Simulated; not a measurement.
## LuFeC2: single-point calculation

The run: single-point calculation of LuFeC2 (Amm2, 4 atoms in the cell). Method and program: DFT, LDA, PAW with the program's default frozen-core files, scalar-relativistic, spin-polarised.

The structure derives from a Materials Project entry. It belongs to a series of runs on one base structure; here: collinear moments without spin-orbit coupling, PAW files. Figures and captions count atoms from 1; the log counts them from 0 in places.

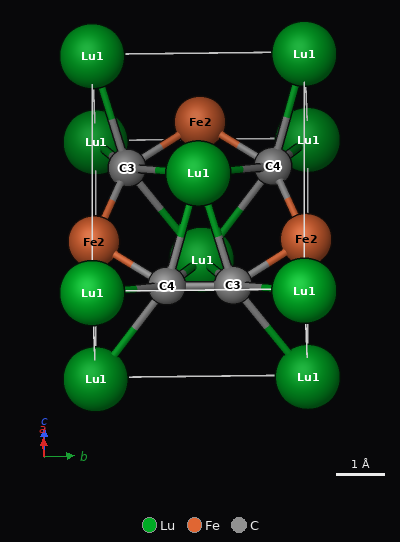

*The structure as given in the input (ball-and-stick view of the cell 2 times as large as that of the calculation, set on its symmetry axes, seen at an oblique angle; atoms are numbered from 1 in the order of the input). An atom can appear more than once, as a periodic image.*

Near neighbours in the periodic cell (some may lie outside the picture): Lu has 8 C at 2.54 to 2.62 Å; Fe has 4 C at 1.91 to 1.96 Å; C has 1 C at 1.41 Å, 2 Fe at 1.91 to 1.96 Å and 4 Lu at 2.54 to 2.62 Å.

Input
```yaml
crystal:
  lattice:
    - [3.45355062, 0.0, 0.0]
    - [0.0, 2.248762945, 2.956384415]
    - [0.0, -2.248762945, 2.956384415]
  atoms:
    - { symbol: Lu, position: [0.0, 0.99224576, 0.99224576] }
    - { symbol: Fe, position: [0.5, 0.39129073, 0.39129073], spin: 3.0 }
    - { symbol: C, position: [0.5, 0.8572814, 0.54418194] }
    - { symbol: C, position: [0.5, 0.54418194, 0.8572814] }
magnetization:
  spin_polarized: true
kpoints:
  mp_grid: { grid: [7, 7, 7] }
scf:
  occupations: { method: fermi_dirac, width: 0.025 }
  lower_state_search: "off"
hamiltonian:
  xc: lda
  pseudopotentials: { kind: paw }
output:
  forces: true
  stress: true
  eigenvalues: true
```

Machine: 2 threads of Intel Xeon @ 2.50GHz (Skylake/Cascade Lake), 32 GiB of memory available, shared host.

Run as:
```bash
dft run input.yaml --threads 2 --pin off --max-ram 6144MiB --backend cpu --events-out ev --progress --plain --runs-dir out
```

Log
```
Engine: dft, x86_64-unknown-linux-gnu
Pseudopotentials: kind: paw
Pseudopotential: Lu, paw, valence charge 25, recommended cutoff 420 eV (normal), Lu.paw
Pseudopotential: Fe, paw, valence charge 16, recommended cutoff 420 eV (normal), Fe.paw
Pseudopotential: C, paw, valence charge 4, recommended cutoff 420 eV (normal), C.paw
Functional definition: SPW92
  exchange = slater_x
  correlation = pw_c
Crystal: 4 atoms, lattice volume = 45.920 Å³
Basis set: ecut = 420 eV, 909 PW (Γ)
Bands: 32, of which v1, the nominal top of the filled ones, is band 25 counted from 1 (24 counted from 0)
Symmetry: 4 space group operations
Space group: Amm2 (ITA 38), of the structure as read, at distance tolerance 3.6e-5 Å
Magnetic group: BNS 38.187 (UNI 285), of the structure as read, at distance tolerance 3.6e-5 Å
k-points: 64 of 343 (time reversal used)
Non-local potential: Lu, projectors of the file, l = 0: 3, l = 1: 2, l = 2: 2, l = 3: 3
Non-local potential: Fe, projectors of the file, l = 0: 3, l = 1: 2, l = 2: 3, l = 3: 1
Non-local potential: C, projectors of the file, l = 0: 2, l = 1: 2, l = 2: 1
PAW form: soft (Blöchl's): semilocal exchange-correlation on the pseudo side does not see the compensation charge
PAW frozen core: Lu, regenerated for the run's functional, and the local potential with it (the file was generated under x = pbe(κ = 0.804, μ = 0.2195149727645171), c = pbe(β = 0.06672455060314922))
PAW frozen core: Fe, regenerated for the run's functional, and the local potential with it (the file was generated under x = pbe(κ = 0.804, μ = 0.2195149727645171), c = pbe(β = 0.06672455060314922))
PAW frozen core: C, regenerated for the run's functional, and the local potential with it (the file was generated under x = pbe(κ = 0.804, μ = 0.2195149727645171), c = pbe(β = 0.06672455060314922))
PAW one-centre angular grid: Lu, 590 points (default); XC on 64 Gauss nodes
PAW one-centre angular grid: Fe, 590 points (default); XC on 64 Gauss nodes
PAW one-centre angular grid: C, 110 points (default); XC on 64 Gauss nodes
Initial density: superposition of atomic densities (chi_scale 0.1, normalization cell, long waves kept (reshape's long-wave potential 0.00 eV rms))
Starting moments: Σ|m| = 3 μB on 1 of 4 sites
Initial wavefunctions: pseudopotential atomic-orbital guess
Functional: x = slater, c = lda
SCF iter   1: F=—  HF=-19401.918075 eV  |F-HF|=—  |Δ(HF+E_count)|=         —  Δρ=1.35e-1 (↑1.35e-1 ↓6.51e-2)  dr2=1.55e1  dr2_m=7.62e-1  M=2.017 μB ∫|m|=2.407 μB  β_m=0.30  ethr=3.10e-3  ⟨swp⟩=5.7  Hψ=19943  notcnv=0
preconditioner: auto → Kerker (q_TF=auto, 2.758 Å⁻¹)  [metal: Δε(μ)=0.006 eV  Ē_g=13.314 eV  σ=0.025 eV  W_gap=0.06  n_scr=16 (ndim 8)  ℏωp=34.2 eV  f_vac=0.000  D(μ)=2.73/eV (n_scr^D=22)]
spin=Collinear: Kerker preconditioning applied to the charge; magnetization (m = ρ↑ − ρ↓) channel mixes plain (no charge-response kernel on spin).
SCF iter   2: F=—  HF=-19400.639160 eV  |F-HF|=—  |Δ(HF+E_count)|=    1.28e0  Δρ=1.01e-1 (↑3.72e-2 ↓1.01e-1)  dr2=3.11e0  dr2_m=1.67e0  M=1.389 μB ∫|m|=1.911 μB  β_m=0.30  ethr=3.10e-3  ⟨swp⟩=4.0  Hψ=10351  notcnv=0  defer=287
Mixer restart at iter 2: flushing history
spin-set hold released at iteration 2 (the charge has settled, or the pull on large starting moments outlasts its swing): the magnetisation degrees of freedom join the quasi-Newton model from the next iteration; the mixer history was flushed
SCF iter   3: F=—  HF=-19400.413246 eV  |F-HF|=—  |Δ(HF+E_count)|=   2.26e-1  Δρ=6.44e-2 (↑6.44e-2 ↓2.28e-2)  dr2=1.62e0  dr2_m=5.43e-1  M=1.710 μB ∫|m|=2.086 μB  β_m=0.33  ethr=3.10e-3  ⟨swp⟩=3.1  Hψ=9437  notcnv=0  defer=289
SCF iter   4: F=—  HF=-19400.342692 eV  |F-HF|=—  |Δ(HF+E_count)|=   7.06e-2  Δρ=5.91e-2 (↑2.75e-2 ↓5.91e-2)  dr2=9.12e-1  dr2_m=7.01e-1  M=1.341 μB ∫|m|=1.782 μB  β_m=0.14  ethr=3.10e-3  ⟨swp⟩=2.8  Hψ=7134  notcnv=0  defer=300
SCF iter   5: F=—  HF=-19400.299231 eV  |F-HF|=—  |Δ(HF+E_count)|=   4.35e-2  Δρ=3.33e-2 (↑2.92e-2 ↓3.33e-2)  dr2=1.88e-1  dr2_m=3.78e-1  M=1.297 μB ∫|m|=1.684 μB  β_m=0.13  ethr=1.86e-3  ⟨swp⟩=2.9  Hψ=6784  notcnv=0  defer=292
SCF iter   6: F=—  HF=-19400.338726 eV  |F-HF|=—  |Δ(HF+E_count)|=   3.95e-2  Δρ=2.49e-2 (↑2.49e-2 ↓1.09e-2)  dr2=1.15e-1  dr2_m=1.20e-1  M=1.230 μB ∫|m|=1.523 μB  β_m=0.35  ethr=3.83e-4  ⟨swp⟩=3.3  Hψ=8330  notcnv=0  defer=291
SCF iter   7: F=—  HF=-19400.355896 eV  |F-HF|=—  |Δ(HF+E_count)|=   1.72e-2  Δρ=5.63e-3 (↑5.47e-3 ↓5.63e-3)  dr2=2.29e-2  dr2_m=3.84e-3  M=0.850 μB ∫|m|=0.991 μB  β_m=0.39  ethr=2.35e-4  ⟨swp⟩=3.4  Hψ=9278  notcnv=0  defer=290
SCF iter   8: F=—  HF=-19400.351378 eV  |F-HF|=—  |Δ(HF+E_count)|=   4.52e-3  Δρ=3.01e-3 (↑2.02e-3 ↓3.01e-3)  dr2=2.67e-3  dr2_m=1.38e-3  M=0.845 μB ∫|m|=0.968 μB  β_m=0.62  ethr=4.68e-5  ⟨swp⟩=3.1  Hψ=8473  notcnv=0  defer=291
SCF iter   9: F=—  HF=-19400.352374 eV  |F-HF|=—  |Δ(HF+E_count)|=   9.96e-4  Δρ=1.62e-3 (↑1.62e-3 ↓6.84e-4)  dr2=5.15e-4  dr2_m=4.87e-4  M=0.869 μB ∫|m|=0.995 μB  β_m=0.81  ethr=5.45e-6  ⟨swp⟩=2.1  Hψ=7594  notcnv=0  defer=291
SCF iter  10: F=—  HF=-19400.352567 eV  |F-HF|=—  |Δ(HF+E_count)|=   1.93e-4  Δρ=6.21e-4 (↑4.01e-4 ↓6.21e-4)  dr2=4.64e-4  dr2_m=2.06e-5  M=0.852 μB ∫|m|=0.963 μB  β_m=0.90  ethr=1.05e-6  ⟨swp⟩=2.7  Hψ=7389  notcnv=0  defer=291
SCF iter  11: F=—  HF=-19400.352520 eV  |F-HF|=—  |Δ(HF+E_count)|=   4.74e-5  Δρ=1.83e-4 (↑1.19e-4 ↓1.83e-4)  dr2=1.78e-5  dr2_m=7.84e-7  M=0.854 μB ∫|m|=0.964 μB  β_m=0.86  ethr=9.46e-7  ⟨swp⟩=1.9  Hψ=4409  notcnv=0  defer=291
SCF iter  12: F=—  HF=-19400.352514 eV  |F-HF|=—  |Δ(HF+E_count)|=   5.34e-6  Δρ=7.88e-5 (↑2.69e-5 ↓7.88e-5)  dr2=2.14e-6  dr2_m=5.27e-7  M=0.854 μB ∫|m|=0.965 μB  β_m=0.75  ethr=3.62e-8  ⟨swp⟩=2.9  Hψ=8635  notcnv=0  defer=291
SCF iter  13: F=—  HF=-19400.352512 eV  |F-HF|=—  |Δ(HF+E_count)|=   2.04e-6  Δρ=6.90e-5 (↑2.79e-5 ↓6.90e-5)  dr2=1.05e-6  dr2_m=8.79e-7  M=0.854 μB ∫|m|=0.965 μB  β_m=0.88  ethr=4.36e-9  ⟨swp⟩=3.0  Hψ=7757  notcnv=0  defer=291
SCF iter  14: F=—  HF=-19400.352513 eV  |F-HF|=—  |Δ(HF+E_count)|=   2.48e-7  Δρ=1.58e-5 (↑1.58e-5 ↓1.22e-5)  dr2=3.16e-7  dr2_m=6.70e-9  M=0.854 μB ∫|m|=0.964 μB  β_m=0.84  ethr=2.14e-9  ⟨swp⟩=2.2  Hψ=6659  notcnv=0  defer=291
SCF iter  15: F=-19400.352513 eV  HF=-19400.352513 eV  |F-HF|=2.45e-8  |Δ(HF+E_count)|=   2.89e-8  Δρ=3.45e-6 (↑3.45e-6 ↓2.74e-6)  dr2=1.73e-8  dr2_m=6.43e-10  M=0.854 μB ∫|m|=0.964 μB  ethr=2.04e-10  ⟨swp⟩=13.5  Hψ=24169  notcnv=0
SCF 1 converged in 15 iterations: F = -19400.352513 eV  dr2 = 1.73e-8
  greatest PAW one-centre occupation: 1.002 electrons in one spin orbital (limit 2), on the Fe atom at site 1 (counted from 0), in its partial waves of l = 1
```

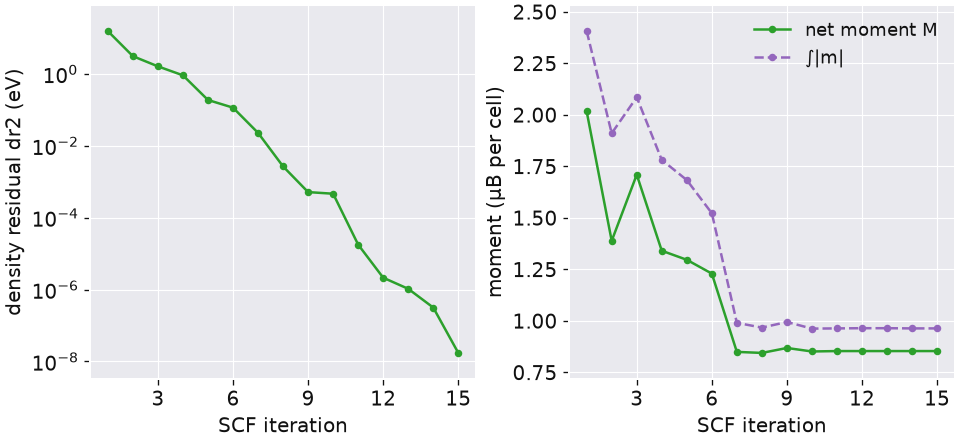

*Convergence of the self-consistent field: density residual dr2 and magnetic moment against the SCF iteration.*

The residual falls at every step. The net moment goes from 2.0 to 0.9 μB per cell.

```
SCF converged after 15 iterations
Magnetization: 0.8537 μB (24.9268 up, 24.0732 down)
Absolute magnetization: 0.9660 μB (∫|ρ↑−ρ↓|, with the PAW one-centre terms)
Spin contamination: 0.0241 ħ² per cell (⟨S²⟩ above its minimum at these occupations)
Per-site moments (μB) at R_I (Å): [(-0.004482149323609376, 1.0474965208365201), (0.761317518113712, 0.7886790390756013), (8.6715372274737e-5, 0.5808713325916955), (8.671537227458125e-5, 0.5808713325916955)]
Free energy (F): -19400.352513 eV
Harris-Foulkes:  -19400.352513 eV  (|F-HF|=2.45e-8)
Internal energy: -19400.347851 eV  (E = F + TS)
E sigma→0 (E₀):  -19400.350182 eV
Entropy (-TS):   -0.004661 eV (-1.165 meV/atom)
Fermi energy:    16.247884 eV
--- Per-component energies (eV) ---
  E_band       = -116.677370
  E_kinetic    = 956.040059
  E_local      = -8783.604555  (includes V_loc(G=0)·N_el)
  E_nonlocal   = 859.968206
  E_hartree    = 3673.416173
  E_xc         = -432.168185
  E_vxc        = -532.370705  (∫ρ·V_xc dr)
  E_paw        = -8621.924665  (= ΣΔE_a)
  E_vpaw       = 36.449446  (= ΣTr[D̂ρ^β])
  E_aug_tail   = 0.000876  (compensation charges beyond the density's cutoff)
  E_ewald      = -7054.921595
  E_core_change = 2.845836  (= ΣΔE_core)
  E_smearing   = -0.004661  (= −TS)
  E_closure    = 0.000000  (closes the sum)
  Σ components = -19400.352513   (vs F -19400.352513, Δ=0.00e0)
--- Forces (eV/Å), atoms counted from 1 ---
  atom   1  Lu     0.00000000     0.00000000     0.14375313
  atom   2  Fe     0.00000000     0.00000000    -0.46250604
  atom   3  C      0.00000000    -0.02975618     0.15938542
  atom   4  C      0.00000000     0.02975618     0.15938542
  max |Σ_I F_I| component: 1.79e-5 eV/Å
--- Stress (GPa, compression-positive) ---
       -8.843164       0.000000       0.000000
        0.000000     -12.454387       0.000000
        0.000000       0.000000     -13.039526
  P = ⅓ Tr σ = -11.4457 GPa (-114.457 kbar)
--- Band table (eV; the first three rows and the last of 128) ---
  k-point 0 ↑: bands = ["-70.2835", "-39.4086", "-36.9558", "-36.7286", "-36.6047", "-10.1104", "-10.0990", "-10.0741", "0.7720", "8.0187", "9.7432", "11.0754", "11.5657", "11.6876", "11.6878", "11.7547", "11.7672", "11.7851", "12.1557", "12.9669", "13.2003", "14.6678", "14.9394", "14.9487", "16.2147", "17.5422", "17.9365", "18.7889", "20.7699", "21.0534", "21.3836", "21.9906"]
  k-point 1 ↑: bands = ["-70.2835", "-39.4081", "-36.9560", "-36.7286", "-36.6046", "-10.1378", "-10.0957", "-10.0821", "0.8994", "7.7850", "9.8645", "11.2254", "11.5413", "11.6812", "11.6984", "11.7548", "11.7656", "11.7866", "12.2186", "12.8056", "13.3549", "14.4488", "14.7106", "14.9131", "15.9893", "17.5737", "18.3956", "18.7781", "20.8265", "20.9486", "21.5094", "22.3187"]
  k-point 2 ↑: bands = ["-70.2835", "-39.4069", "-36.9566", "-36.7284", "-36.6044", "-10.2135", "-10.0883", "-10.0841", "1.2032", "7.3078", "10.2141", "11.4092", "11.4783", "11.6753", "11.7274", "11.7529", "11.7671", "11.7909", "12.2862", "12.4794", "13.5205", "13.7852", "14.6967", "15.0074", "15.7286", "17.6024", "18.6704", "19.0508", "20.8262", "20.9983", "21.7803", "22.4044"]
  k-point 63 ↓: bands = ["-69.3650", "-39.3935", "-36.0269", "-35.9700", "-35.6339", "-10.3872", "-10.2385", "-10.1426", "1.8158", "8.2023", "9.9386", "10.8203", "11.3293", "11.7256", "11.7276", "11.7449", "11.7537", "11.7737", "11.7792", "11.8023", "13.8612", "14.0069", "15.5163", "15.8285", "16.5483", "16.9982", "19.0838", "20.9278", "22.0906", "22.6256", "22.8529", "23.5441"]
```

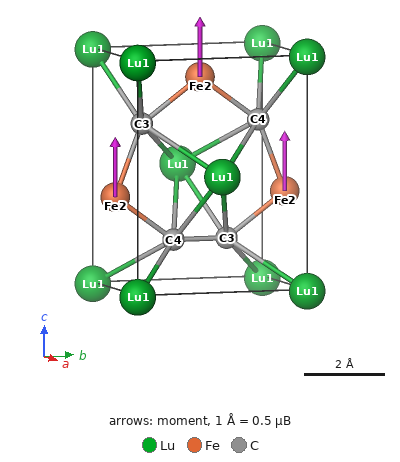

*Magnetic moments of the sites as pink arrows (ball-and-stick view of the cell 2 times as large as that of the calculation, set on its symmetry axes, seen slightly off an axis; atoms are numbered from 1 in the order of the input); small moments hardly show. The run is collinear, so the axis drawn is arbitrary.*

Site moments: Fe2 (0.76 μB). They are counted near the atoms and needn't add up to the moment of the cell.

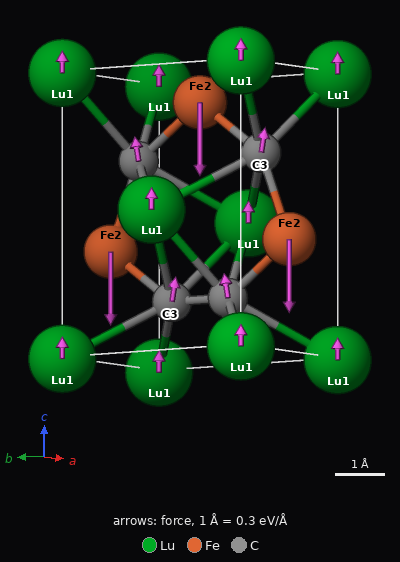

*Forces on the atoms as pink arrows (ball-and-stick view of the cell 2 times as large as that of the calculation, set on its symmetry axes, seen at an oblique angle; atoms are numbered from 1 in the order of the input).*

The largest act on Fe2 (0.46 eV/Å); C3, C4 (0.16 eV/Å); Lu1 (0.14 eV/Å). The geometry is not a stationary point of this energy.

Results in brief

| quantity | value |
| --- | --- |
| outcome | converged |
| space group (tolerance 0.01 Å) | Amm2 (38) |
| electrons treated | 49 |
| free energy | −19400.3525 eV |
| Fermi energy | 16.248 eV |
| net moment of the cell | 0.85 μB |
| integrated absolute moment | 0.97 μB |
| pressure | −11.45 GPa |
| largest force (length of the vector) | 0.463 eV/Å |
| wall time | 22 s (CPU time 29 s) |
| peak memory | 0.53 GiB |

Remarks

The cell is under a tension of 11.4 GPa at this level, so it is not at its equilibrium volume.
